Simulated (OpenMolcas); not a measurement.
**Multiconfigurational calculation, with input and output: Fe⁴⁺**

System: Fe⁴⁺, among 6 point charges of −1.5 e at 1.66 Å, octahedron (Oh), whose field is part of the energies.
Method: state-averaged SS-CASPT2, IPEA shift 0.25, imaginary shift 0.1 hartree, closed shells 3s 3p correlated, active space 4 electrons in the shell 3d, basis ANO-RCC-VTZP, DKH2 scalar Hamiltonian, spin-orbit coupling by RASSI with atomic mean-field integrals (OpenMolcas).

Input:
```
&GATEWAY
Coord
1

Fe 0.0 0.0 0.0
Basis=ANO-RCC-VTZP
Group=XYZ
NoMove
AngMom=0.0 0.0 0.0
AMFI
XField
3 Angstrom 0
1.660000 0.000000 0.000000 -1.500000
0.000000 1.660000 0.000000 -1.500000
0.000000 0.000000 1.660000 -1.500000
&SEWARD
&RASSCF
FileOrb=start.orb
Symmetry=1
Spin=5
nActEl=4 0 0
Inactive=3 6
Ras2=5 0
CIRoot=5 5 1
SDav=5
CIMx=300
Iter=120 100
PrWF=0.3
OrbListing=Nothing
MaxOrb=0
>>> COPY $Project.JobIph JOB001
&RASSCF
FileOrb=start.orb
Symmetry=1
Spin=3
nActEl=4 0 0
Inactive=3 6
Ras2=5 0
CIRoot=45 45 1
SDav=45
CIMx=300
Iter=120 100
PrWF=0.3
OrbListing=Nothing
MaxOrb=0
>>> COPY $Project.JobIph JOB002
&RASSCF
FileOrb=start.orb
Symmetry=1
Spin=1
nActEl=4 0 0
Inactive=3 6
Ras2=5 0
CIRoot=50 50 1
SDav=50
CIMx=300
Iter=120 100
PrWF=0.3
OrbListing=Nothing
MaxOrb=0
>>> COPY $Project.JobIph JOB003
&RASSI
NrOfJobIphs=3 5 45 50
1 2 3 4 5
1 2 3 4 5 6 7 8 9 10 11 12 13 14 15 16 17 18 19 20 21 22 23 24 25 26 27
28 29 30 31 32 33 34 35 36 37 38 39 40 41 42 43 44 45
1 2 3 4 5 6 7 8 9 10 11 12 13 14 15 16 17 18 19 20 21 22 23 24 25 26 27
28 29 30 31 32 33 34 35 36 37 38 39 40 41 42 43 44 45 46 47 48 49 50
IphNames
JOB001
JOB002
JOB003
EJob
SpinOrbit
DIPRint=1.0
SOCoupling=1000.0
Subsets=2
Property=9
'ANGMOM' 1 'ANGMOM' 2 'ANGMOM' 3 'MLTPL  1' 1 'MLTPL  1' 2 'MLTPL  1' 3
'AMFI' 1 'AMFI' 2 'AMFI' 3
SOProperty=3
'ANGMOM' 1 'ANGMOM' 2 'ANGMOM' 3
>>> COPY JOB001 $Project.JobIph
&CASPT2
Multistate=5 1 2 3 4 5
NoMult
Frozen=2 3
IPEA=0.25
Imaginary=0.1
MaxIter=60
WThr=0.0 0.3 0.05
PrWF=0.5
NoMix
>>> COPY JOB002 $Project.JobIph
&CASPT2
Multistate=45 1 2 3 4 5 6 7 8 9 10 11 12 13 14 15 16 17 18 19 20 21 22
23 24 25 26 27 28 29 30 31 32 33 34 35 36 37 38 39 40 41 42 43 44 45
NoMult
Frozen=2 3
IPEA=0.25
Imaginary=0.1
MaxIter=60
WThr=0.0 0.3 0.05
PrWF=0.5
NoMix
>>> COPY JOB003 $Project.JobIph
&CASPT2
Multistate=50 1 2 3 4 5 6 7 8 9 10 11 12 13 14 15 16 17 18 19 20 21 22
23 24 25 26 27 28 29 30 31 32 33 34 35 36 37 38 39 40 41 42 43 44 45 46
47 48 49 50
NoMult
Frozen=2 3
IPEA=0.25
Imaginary=0.1
MaxIter=60
WThr=0.0 0.3 0.05
PrWF=0.5
NoMix
```

The file start.orb holds starting orbitals from an earlier step. A driver script formed the levels outside the program, from RASSI's spin-orbit matrix and the CASPT2 energies (for multi-state variants, the effective Hamiltonian), averaged over the components of each term or state. The log and the time are those of the CASPT2 step.

Hardware: 1 CPU thread, shared host.

Launched with:
```bash
OMP_NUM_THREADS=1 MOLCAS_MEM=1689 MOLCAS_PROJECT=a pymolcas a.inp > a.log  # once for each step of the input, in one work folder
```

Output (extracts):
```
--- CASPT2 ---
Orbital specifications:
      -----------------------

      Symmetry species                           1   2
                                                ag  au
      Frozen orbitals                            2   3
      Inactive orbitals                          1   3
      Active orbitals                            5   0
      Secondary orbitals                        22  23
      Deleted orbitals                           0   0
      Number of basis functions                 30  29
Type of calculation                        SS-CASPT2
      Fock operator                              state-specific
      IPEA shift                                 0.25
      Real shift                                 0.00
      Imaginary shift                            0.10
      The input orbitals will be transformed to quasi-canonical
Reference energy:       -1278.9903401399
      E2 (Non-variational):      -0.3330072457
      Shift correction:          -0.0000504383
      E2 (Variational):          -0.3330576840
      Total energy:           -1279.3233978239
      Residual norm:              0.0000001748
      Reference weight:           0.96389
      Contributions to the CASPT2 correlation energy
      Active & Virtual Only:         -0.0412687487
      One Inactive Excited:          -0.1700000877
      Two Inactive Excited:          -0.1217384093
Reference energy:       -1278.9903401399
      E2 (Non-variational):      -0.3330623278
      Shift correction:          -0.0000505340
      E2 (Variational):          -0.3331128618
      Total energy:           -1279.3234530017
      Residual norm:              0.0000003731
      Reference weight:           0.96387
      Contributions to the CASPT2 correlation energy
      Active & Virtual Only:         -0.0412685510
      One Inactive Excited:          -0.1700573731
      Two Inactive Excited:          -0.1217364037
::    CASPT2 Root  1     Total energy:  -1279.32339782
::    CASPT2 Root  2     Total energy:  -1279.32345300
::    CASPT2 Root  3     Total energy:  -1279.30561160
::    CASPT2 Root  4     Total energy:  -1279.30561161
::    CASPT2 Root  5     Total energy:  -1279.30494639
--- CASPT2 ---
Orbital specifications:
      -----------------------

      Symmetry species                           1   2
                                                ag  au
      Frozen orbitals                            2   3
      Inactive orbitals                          1   3
      Active orbitals                            5   0
      Secondary orbitals                        22  23
      Deleted orbitals                           0   0
      Number of basis functions                 30  29
Type of calculation                        SS-CASPT2
      Fock operator                              state-specific
      IPEA shift                                 0.25
      Real shift                                 0.00
      Imaginary shift                            0.10
      The input orbitals will be transformed to quasi-canonical
Reference energy:       -1278.8765176458
      E2 (Non-variational):      -0.3383448086
      Shift correction:          -0.0000532611
      E2 (Variational):          -0.3383980696
      Total energy:           -1279.2149157154
      Residual norm:              0.0000003316
      Reference weight:           0.96331
      Contributions to the CASPT2 correlation energy
      Active & Virtual Only:         -0.0453158574
      One Inactive Excited:          -0.1738074910
      Two Inactive Excited:          -0.1192214602
Reference energy:       -1278.8765176458
      E2 (Non-variational):      -0.3383448071
      Shift correction:          -0.0000532609
      E2 (Variational):          -0.3383980680
      Total energy:           -1279.2149157138
      Residual norm:              0.0000003317
      Reference weight:           0.96331
      Contributions to the CASPT2 correlation energy
      Active & Virtual Only:         -0.0453158490
      One Inactive Excited:          -0.1738074913
      Two Inactive Excited:          -0.1192214667
::    CASPT2 Root  1     Total energy:  -1279.21491572
::    CASPT2 Root  2     Total energy:  -1279.21491571
::    CASPT2 Root  3     Total energy:  -1279.21499067
::    CASPT2 Root  4     Total energy:  -1279.20751726
::    CASPT2 Root  5     Total energy:  -1279.20773214
::    CASPT2 Root  6     Total energy:  -1279.20600870
::    CASPT2 Root  7     Total energy:  -1279.20600687
::    CASPT2 Root  8     Total energy:  -1279.20618984
::    CASPT2 Root  9     Total energy:  -1279.20266417
::    CASPT2 Root 10     Total energy:  -1279.20266448
::    CASPT2 Root 11     Total energy:  -1279.20263505
::    CASPT2 Root 12     Total energy:  -1279.19849160
::    CASPT2 Root 13     Total energy:  -1279.18856390
::    CASPT2 Root 14     Total energy:  -1279.18872056
::    CASPT2 Root 15     Total energy:  -1279.18872702
::    CASPT2 Root 16     Total energy:  -1279.18524414
::    CASPT2 Root 17     Total energy:  -1279.18518376
::    CASPT2 Root 18     Total energy:  -1279.18520975
::    CASPT2 Root 19     Total energy:  -1279.18817110
::    CASPT2 Root 20     Total energy:  -1279.17837334
::    CASPT2 Root 21     Total energy:  -1279.17820795
::    CASPT2 Root 22     Total energy:  -1279.17616280
::    CASPT2 Root 23     Total energy:  -1279.17632207
::    CASPT2 Root 24     Total energy:  -1279.17611180
::    CASPT2 Root 25     Total energy:  -1279.16607659
::    CASPT2 Root 26     Total energy:  -1279.16648321
::    CASPT2 Root 27     Total energy:  -1279.16678333
::    CASPT2 Root 28     Total energy:  -1279.16288115
::    CASPT2 Root 29     Total energy:  -1279.16287621
::    CASPT2 Root 30     Total energy:  -1279.16285690
--- CASPT2 ---
Orbital specifications:
      -----------------------

      Symmetry species                           1   2
                                                ag  au
      Frozen orbitals                            2   3
      Inactive orbitals                          1   3
      Active orbitals                            5   0
      Secondary orbitals                        22  23
      Deleted orbitals                           0   0
      Number of basis functions                 30  29
Type of calculation                        SS-CASPT2
      Fock operator                              state-specific
      IPEA shift                                 0.25
      Real shift                                 0.00
      Imaginary shift                            0.10
      The input orbitals will be transformed to quasi-canonical
Reference energy:       -1278.8159989508
      E2 (Non-variational):      -0.3433020795
      Shift correction:          -0.0000535548
      E2 (Variational):          -0.3433556342
      Total energy:           -1279.1593545851
      Residual norm:              0.0000002116
      Reference weight:           0.96266
      Contributions to the CASPT2 correlation energy
      Active & Virtual Only:         -0.0465716949
      One Inactive Excited:          -0.1782012869
      Two Inactive Excited:          -0.1185290977
Reference energy:       -1278.8159989508
      E2 (Non-variational):      -0.3433931002
      Shift correction:          -0.0000536208
      E2 (Variational):          -0.3434467210
      Total energy:           -1279.1594456718
      Residual norm:              0.0000002825
      Reference weight:           0.96264
      Contributions to the CASPT2 correlation energy
      Active & Virtual Only:         -0.0466031084
      One Inactive Excited:          -0.1782379426
      Two Inactive Excited:          -0.1185520492
::    CASPT2 Root  1     Total energy:  -1279.15935459
::    CASPT2 Root  2     Total energy:  -1279.15944567
::    CASPT2 Root  3     Total energy:  -1279.16048926
::    CASPT2 Root  4     Total energy:  -1279.15862642
::    CASPT2 Root  5     Total energy:  -1279.15906000
::    CASPT2 Root  6     Total energy:  -1279.15136570
::    CASPT2 Root  7     Total energy:  -1279.15369460
::    CASPT2 Root  8     Total energy:  -1279.15311087
::    CASPT2 Root  9     Total energy:  -1279.15307920
::    CASPT2 Root 10     Total energy:  -1279.15311502
::    CASPT2 Root 11     Total energy:  -1279.14807585
::    CASPT2 Root 12     Total energy:  -1279.14821451
::    CASPT2 Root 13     Total energy:  -1279.14877150
::    CASPT2 Root 14     Total energy:  -1279.13234700
::    CASPT2 Root 15     Total energy:  -1279.13298360
::    CASPT2 Root 16     Total energy:  -1279.13302367
::    CASPT2 Root 17     Total energy:  -1279.13622581
::    CASPT2 Root 18     Total energy:  -1279.13644402
::    CASPT2 Root 19     Total energy:  -1279.12623372
::    CASPT2 Root 20     Total energy:  -1279.11423860
::    CASPT2 Root 21     Total energy:  -1279.11427873
::    CASPT2 Root 22     Total energy:  -1279.11284979
::    CASPT2 Root 23     Total energy:  -1279.11218906
::    CASPT2 Root 24     Total energy:  -1279.11164355
::    CASPT2 Root 25     Total energy:  -1279.09853336
::    CASPT2 Root 26     Total energy:  -1279.08951634
::    CASPT2 Root 27     Total energy:  -1279.08924443
::    CASPT2 Root 28     Total energy:  -1279.08934855
::    CASPT2 Root 29     Total energy:  -1279.07088750
::    CASPT2 Root 30     Total energy:  -1279.07143401
```

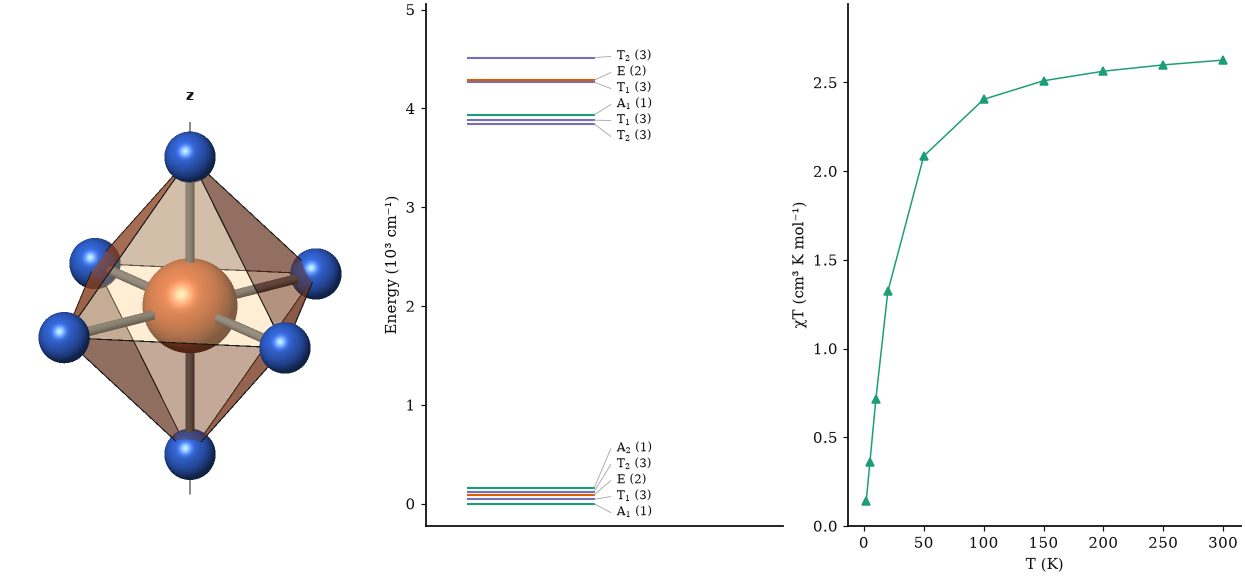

Figure 1. Fe⁴⁺ (3d⁴) among 6 point charges of −1.5 e at 1.66 Å, arranged as: octahedron (Oh), with its levels and susceptibility. Labels give the representation in O, Td, D4 or D3 as the site allows (double group for half-integer spin) where it could be assigned and, in brackets, the degeneracy; spin-free states, where drawn, share the zero of the spin-orbit levels. Powder susceptibility by Van Vleck's formula. The ground level is A₁, non-degenerate, 100 % from states of spin multiplicity 5. The next level lies at 43 cm⁻¹ (T₁). χT is 0.143 cm³ K mol⁻¹ at 2 K and 2.63 at 300 K, an effective moment of 4.58 μB.

Key numbers:

```
                                 quantity                                                     value
                                  outcome  converged; degenerate states are split by up to 314 cm⁻¹
      energy of the lowest spin-free term                                       −1279.32343 hartree
    energy of the lowest spin-orbit level                                       −1279.32422 hartree
                CASPT2 correlation energy                                           −0.3331 hartree
largest spread among components of a term                                                313.6 cm⁻¹
                  lowest reference weight                                                     0.950
                                wall time                                                      11 s
```

Notes:

The components of ¹T1, which symmetry makes degenerate, are split by 314 cm⁻¹ in CASPT2, and those of 16 more by over 50 cm⁻¹. This is an artefact; the levels of such states rest on averages and are uncertain by about as much. Caveats: orbital doublet at a regular site, Jahn-Teller distortion not allowed for; point charges lack covalency, field too small at true ligand charges; small active space favours high spin, ground spin may be wrong.

Timing: the OpenMolcas run behind this needed 11 s on one thread (processor not recorded).
